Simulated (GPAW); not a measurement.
# Collinear magnetic orders of FeGe with GPAW, part 2 of 2

Wanted: the moments of FeGe and the energy of each order that was tried.

GPAW 26.7.0; PBE; plane waves with GPAW's PAW setups, scalar-relativistic.

So far, largest spin moment in the augmentation sphere (μB): step 2 (start 1: ferro +++) 1.46.

### Step 4. Run 3 (antiferro q=(0,0,1/2) +-+-+-)

Reversing part of the moments tests the sign of the couplings between them.

This order needs a doubled cell of 12 atoms. Its mesh is chosen so that both cells sample the same points.

Input file order3.py:

```python
import json
import numpy as np
from ase import Atoms
from ase.parallel import paropen, parprint
from gpaw import GPAW

atoms = Atoms(['Fe', 'Fe', 'Fe', 'Fe', 'Fe', 'Fe', 'Ge', 'Ge', 'Ge', 'Ge', 'Ge', 'Ge'],
    cell=[[4.99760234, 0.0, 0.0],
         [-2.49880117, 4.32805058, 0.0],
         [0.0, 0.0, 8.2315227]],
    scaled_positions=[[0.5, 0.0, 0.0],
         [0.5, 0.0, 0.5],
         [0.5, 0.5, 0.0],
         [0.5, 0.5, 0.5],
         [0.0, 0.5, 0.0],
         [0.0, 0.5, 0.5],
         [0.0, 0.0, 0.0],
         [0.0, 0.0, 0.5],
         [0.33333333, 0.66666667, 0.25],
         [0.33333333, 0.66666667, 0.75],
         [0.66666667, 0.33333333, 0.25],
         [0.66666667, 0.33333333, 0.75]],
    pbc=True,
    magmoms=[2.8, -2.8, 2.8, -2.8, 2.8, -2.8, 0.0, 0.0, 0.0, 0.0, 0.0, 0.0])
atoms.calc = GPAW(mode={'name': 'pw', 'ecut': 550},
    xc='PBE',
    kpts={'size': (8, 8, 4), 'gamma': True},
    occupations={'name': 'fermi-dirac', 'width': 0.05},
    convergence={'density': 1e-05, 'energy': 1e-05},
    maxiter=200,
    symmetry={'tolerance': 1e-4},
    txt='order3.txt')
e = atoms.get_potential_energy(force_consistent=True)
res = {'free_energy': e, 'energy_sigma0': atoms.get_potential_energy(), 'fermi_energy': atoms.calc.get_fermi_level()}
res['moments'] = atoms.get_magnetic_moments().tolist()
res['total'] = atoms.get_magnetic_moment()
parprint('site moments (muB):', np.round(res['moments'], 3))
parprint(f"total moment: {res['total']:.3f} muB")
parprint(f'free energy: {e:.6f} eV')
atoms.calc.write('order3.gpw')
with paropen('results.json', 'w') as f:
    json.dump(res, f)
```

Launch:

```bash
$ OMP_NUM_THREADS=1 mpirun -n 4 gpaw python order3.py > order3.log
```

Output:

```text
site moments (muB): [ 1.549 -1.549  1.549 -1.549  1.549 -1.549 -0.063  0.063  0.     0.
  0.     0.   ]
total moment: -0.000 muB
free energy: -82.785108 eV

--- order3.txt ---
Input parameters:
  mode=PW(ecut=550),
  convergence={'density': 1e-05, 'energy': 1e-05},
  kpts=MonkhorstPack(size=(8, 8, 4), gamma=True),
  maxiter=200,
  occupations=Occupations(name='fermi-dirac', width=0.05),
[...]
|         31 |         7.808 |     1.000 |         7.808 |     1.000 |
[...]
|         41 |         9.652 |     0.000 |         9.652 |     0.000 |
|         42 |         9.700 |     0.000 |         9.700 |     0.000 |
|         43 |         9.700 |     0.000 |         9.700 |     0.000 |
|        ... |               |           |               |           |
|         47 |        10.901 |     0.000 |        10.901 |     0.000 |

No gap
No difference between direct/indirect transitions

[key lines of the parts left out:]
Free energy:     -82.785108
Converged in 20 steps
dipole moment: (-28.454329, -49.284343, -86.955794)  # |e|*Ang
Fermi level: 9.184
```

Spin moment in the augmentation sphere by atom:

```
atom  spin moment in the augmentation sphere (μB)
 Fe1                                         1.55
 Fe2                                        -1.55
 Fe3                                         1.55
 Fe4                                        -1.55
 Fe5                                         1.55
 Fe6                                        -1.55
 Ge7                                        -0.06
 Ge8                                         0.06
 Ge9                                         0.00
Ge10                                         0.00
Ge11                                         0.00
Ge12                                         0.00
```

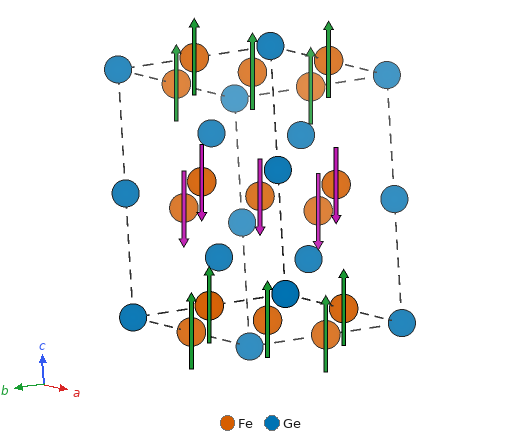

Spin moment in the augmentation sphere as arrows, the longest 1.55 μB. Up and down stand for the sign. Arrows give size and sign along the axis of quantisation, drawn up and down the page. The two directions have two colours. Some periodic images of atoms are drawn too.

Read from the output:

```yaml
magnetization: 0 μB
final_state: antiferromagnetic
```

It lies 14.2 meV a seeded atom under the first start, and its largest moment is 1.55 μB against 1.46 μB.

### Step 5. Run 4 (antiferro q=(0,1/2,1/2) +-+--+)

Another pattern of signs weighs the neighbour shells otherwise.

The cell is doubled to 12 atoms to hold this order. Its mesh is chosen so that both cells sample the same points.

Input file order4.py:

```python
import json
import numpy as np
from ase import Atoms
from ase.parallel import paropen, parprint
from gpaw import GPAW

atoms = Atoms(['Fe', 'Fe', 'Fe', 'Fe', 'Fe', 'Fe', 'Ge', 'Ge', 'Ge', 'Ge', 'Ge', 'Ge'],
    cell=[[4.99760234, 0.0, 0.0],
         [-4.99760234, 8.65610116, 0.0],
         [-2.49880117, 4.32805058, 4.11576135]],
    scaled_positions=[[0.5, 0.0, 0.0],
         [0.5, 0.5, 0.0],
         [0.5, 0.25, 0.0],
         [0.5, 0.75, 0.0],
         [0.0, 0.25, 0.0],
         [0.0, 0.75, 0.0],
         [0.0, 0.0, 0.0],
         [0.0, 0.5, 0.0],
         [0.33333333, 0.08333333, 0.5],
         [0.33333333, 0.58333333, 0.5],
         [0.66666667, 0.91666666, 0.5],
         [0.66666667, 0.41666666, 0.5]],
    pbc=True,
    magmoms=[2.8, -2.8, 2.8, -2.8, -2.8, 2.8, 0.0, 0.0, 0.0, 0.0, 0.0, 0.0])
atoms.calc = GPAW(mode={'name': 'pw', 'ecut': 550},
    xc='PBE',
    kpts={'size': (8, 4, 8), 'gamma': True},
    occupations={'name': 'fermi-dirac', 'width': 0.05},
    convergence={'density': 1e-05, 'energy': 1e-05},
    maxiter=200,
    symmetry={'tolerance': 1e-4},
    txt='order4.txt')
e = atoms.get_potential_energy(force_consistent=True)
res = {'free_energy': e, 'energy_sigma0': atoms.get_potential_energy(), 'fermi_energy': atoms.calc.get_fermi_level()}
res['moments'] = atoms.get_magnetic_moments().tolist()
res['total'] = atoms.get_magnetic_moment()
parprint('site moments (muB):', np.round(res['moments'], 3))
parprint(f"total moment: {res['total']:.3f} muB")
parprint(f'free energy: {e:.6f} eV')
atoms.calc.write('order4.gpw')
with paropen('results.json', 'w') as f:
    json.dump(res, f)
```

Launch:

```bash
$ OMP_NUM_THREADS=1 mpirun -n 4 gpaw python order4.py > order4.log
```

Output:

```text
UserWarning: The angles between your unit-cell vectors are 39.5, 112.7 and 120.0 degrees.  Results may be wrong!  Please Niggli-reduce your unit-cell so that the angles are closer to 90 degrees:

  from ase.build import niggli_reduce
  niggli_reduce(atoms)

[...]
|         31 |         8.015 |     1.000 |         8.015 |     1.000 |
[...]
|         41 |         9.993 |     0.000 |         9.993 |     0.000 |
|         42 |        10.086 |     0.000 |        10.086 |     0.000 |
|         43 |        10.844 |     0.000 |        10.844 |     0.000 |
|        ... |               |           |               |           |
|         47 |        12.468 |     0.000 |        12.468 |     0.000 |

No gap
No difference between direct/indirect transitions


[key lines of the parts left out:]
Free energy:     -81.952100
Converged in 33 steps
dipole moment: (24.265480, -140.706464, -86.931469)  # |e|*Ang
Fermi level: 8.975
```

The program warns that the cell vectors are strongly skewed. A reduced cell would be the safer input.

Numbers from this step:

| Item | Value |
| --- | --- |
| magnetization | 0 μB |
| final state | antiferromagnetic |
| largest moment | 1.703 μB |

It lies 125 meV a seeded atom over the first start, and its largest moment is 1.70 μB against 1.46 μB.

### Step 6. Order 5, typed as antiferro q=(0,1/2,0) +-+-+-

An opposed order shows whether the pairs that it reverses prefer unlike signs.

This order needs a doubled cell of 12 atoms. Its mesh is chosen so that both cells sample the same points.

order5.py is the script of step 5 with these lines changed:

```diff
@@ -9,3 +9,3 @@
          [-4.99760234, 8.65610116, 0.0],
-         [-2.49880117, 4.32805058, 4.11576135]],
+         [0.0, 0.0, 4.11576135]],
     scaled_positions=[[0.5, 0.0, 0.0],
@@ -18,8 +18,8 @@
          [0.0, 0.5, 0.0],
-         [0.33333333, 0.08333333, 0.5],
-         [0.33333333, 0.58333333, 0.5],
-         [0.66666667, 0.91666666, 0.5],
-         [0.66666667, 0.41666666, 0.5]],
+         [0.33333333, 0.33333334, 0.5],
+         [0.33333333, 0.83333334, 0.5],
+         [0.66666667, 0.16666666, 0.5],
+         [0.66666667, 0.66666667, 0.5]],
     pbc=True,
-    magmoms=[2.8, -2.8, 2.8, -2.8, -2.8, 2.8, 0.0, 0.0, 0.0, 0.0, 0.0, 0.0])
+    magmoms=[2.8, -2.8, 2.8, -2.8, 2.8, -2.8, 0.0, 0.0, 0.0, 0.0, 0.0, 0.0])
 atoms.calc = GPAW(mode={'name': 'pw', 'ecut': 550},
@@ -31,3 +31,3 @@
     symmetry={'tolerance': 1e-4},
-    txt='order4.txt')
+    txt='order5.txt')
 e = atoms.get_potential_energy(force_consistent=True)
@@ -39,3 +39,3 @@
 parprint(f'free energy: {e:.6f} eV')
-atoms.calc.write('order4.gpw')
+atoms.calc.write('order5.gpw')
 with paropen('results.json', 'w') as f:
```

Launch:

```bash
$ OMP_NUM_THREADS=1 mpirun -n 4 gpaw python order5.py > order5.log
```

Output:

```text
site moments (muB): [ 1.542 -1.542  1.525 -1.525  1.525 -1.525 -0.02   0.02  -0.013  0.013
 -0.024  0.024]
total moment: -0.000 muB
free energy: -82.256635 eV

--- order5.txt ---
Input parameters:
  mode=PW(ecut=550),
  convergence={'density': 1e-05, 'energy': 1e-05},
  kpts=MonkhorstPack(size=(8, 4, 8), gamma=True),
  maxiter=200,
  occupations=Occupations(name='fermi-dirac', width=0.05),
[...]
|         29 |         7.819 |     1.000 |         7.819 |     1.000 |
[...]
|         39 |        10.237 |     0.000 |        10.237 |     0.000 |
|         40 |        10.284 |     0.000 |        10.284 |     0.000 |
|         41 |        10.342 |     0.000 |        10.342 |     0.000 |
|        ... |               |           |               |           |
|         47 |        12.364 |     0.000 |        12.364 |     0.000 |

No gap
No difference between direct/indirect transitions

[key lines of the parts left out:]
Free energy:     -82.256635
Converged in 47 steps
dipole moment: (-28.455509, -49.293871, -86.941785)  # |e|*Ang
Fermi level: 9.090
```

Read from the output:

```
magnetization  : 0 μB
final state    : antiferromagnetic
largest moment : 1.542 μB
```

It lies 73.9 meV a seeded atom over the first start, and its largest moment is 1.54 μB against 1.46 μB.

### Step 7. Order 6, typed as no spin polarisation

This run holds no moments, which gives a state to set the others against.

Input file nospin.py:

```python
import json
import numpy as np
from ase import Atoms
from ase.parallel import paropen, parprint
from gpaw import GPAW

atoms = Atoms(['Fe', 'Fe', 'Fe', 'Ge', 'Ge', 'Ge'],
    cell=[[4.99760234, 0.0, 0.0],
         [-2.49880117, 4.32805058, 0.0],
         [0.0, 0.0, 4.11576135]],
    scaled_positions=[[0.5, 0.0, 0.0],
         [0.5, 0.5, 0.0],
         [0.0, 0.5, 0.0],
         [0.0, 0.0, 0.0],
         [0.33333333, 0.66666667, 0.5],
         [0.66666667, 0.33333333, 0.5]],
    pbc=True)
atoms.calc = GPAW(mode={'name': 'pw', 'ecut': 550},
    xc='PBE',
    kpts={'size': (8, 8, 8), 'gamma': True},
    occupations={'name': 'fermi-dirac', 'width': 0.05},
    convergence={'density': 1e-05, 'energy': 1e-05},
    maxiter=200,
    symmetry={'tolerance': 1e-4},
    txt='nospin.txt')
e = atoms.get_potential_energy(force_consistent=True)
res = {'free_energy': e, 'energy_sigma0': atoms.get_potential_energy(), 'fermi_energy': atoms.calc.get_fermi_level()}
parprint(f'free energy: {e:.6f} eV')
atoms.calc.write('nospin.gpw')
with paropen('results.json', 'w') as f:
    json.dump(res, f)
```

Launch:

```bash
$ OMP_NUM_THREADS=1 mpirun -n 4 gpaw python nospin.py > nospin.log
```

Output:

```text
free energy: -40.586105 eV

--- nospin.txt ---
Input parameters:
  mode=PW(ecut=550),
  convergence={'density': 1e-05, 'energy': 1e-05},
  kpts=MonkhorstPack(size=(8, 8, 8), gamma=True),
  maxiter=200,
  occupations=Occupations(name='fermi-dirac', width=0.05),
  symmetry=Symmetry(tolerance=0.0001),
  xc=XC(name='PBE')

Diagonalizing LCAO Hamiltonian
Converting LCAO to pw mode

            Ge
                 Ge

[...]
|          0 |        -3.264 |     2.000 |
|        ... |               |           |
|          9 |         6.147 |     2.000 |
|         10 |         6.570 |     2.000 |
|         11 |         6.570 |     2.000 |
|         12 |         7.149 |     2.000 |
[...]
|         22 |        10.919 |     0.000 |
|         23 |        11.735 |     0.000 |
|         24 |        12.467 |     0.000 |
|         25 |        13.269 |     0.000 |

No gap
No difference between direct/indirect transitions

[key lines of the parts left out:]
Free energy:     -40.586105
Converged in 13 steps
dipole moment: (-14.223684, -24.636143, -43.468510)  # |e|*Ang
Fermi level: 8.853
```

Numbers from this step:

* final state: non-magnetic (no spin polarisation)

It lies 255 meV a seeded atom over the first start.

### Step 8. Energies of the orders

These are free energies at a smearing of 0.05 eV, so its entropy term is in the differences. They are divided by the number of seeded atoms, so that cells of unlike size compare. Wavevectors q in the names are fractions of the reciprocal vectors of the first run's cell.

Orders:

```
                         start        final state  typed order kept  energy over the lowest (meV a seeded atom)  largest site moment (μB)  net moment (μB a primitive cell)  mesh matched
                     ferro +++      ferromagnetic               yes                                       14.22                      1.46                              4.14           yes
  antiferro q=(0,0,1/2) +-+-+-  antiferromagnetic               yes                                           0                     1.549                                 0           yes
antiferro q=(0,1/2,1/2) +-+--+  antiferromagnetic               yes                                       138.8                     1.703                                 0           yes
  antiferro q=(0,1/2,0) +-+-+-  antiferromagnetic               yes                                       88.08                     1.542                                 0           yes
          no spin polarisation       non-magnetic                 -                                       268.8                         0                                 0           yes
```

### Step 9. What came out

```
lowest state found                 : antiferromagnetic (typed antiferro q=(0,0,1/2) +-+-+-)
largest site moment                : 1.55 μB
next state                         : ferromagnetic, 14.2 meV a seeded atom higher
energy gained by spin polarisation : 269 meV a seeded atom
```

**Reading.** The lowest state found is antiferromagnetic, reached from the start antiferro q=(0,0,1/2) +-+-+-, with moments up to 1.55 μB. The next state costs 14 meV a seeded atom. 1 start gave no converged result and is missing from the ranking; where cut off, the energy had nearly settled, +175.7 meV a seeded atom from the lowest. Only 6 starts are shown; other collinear patterns, canted and longer-period orders are not.

[Logs and program files are shortened in this print: banners, set-up blocks, solver, clock and traceback lines can be left out without a mark of their own.]

[Logs are printed without paths, hosts, clocks, repeated set-up lines and the standing remarks that a program may print on its own settings, such as how far it seeks lower states.]

[Hosts, paths, dates, database ids (printed as entryN), source tags and the programs' standing remarks are cut or masked in the printed files.]

[Where a cell is said to come from a database of computed structures, the database is the Materials Project.]
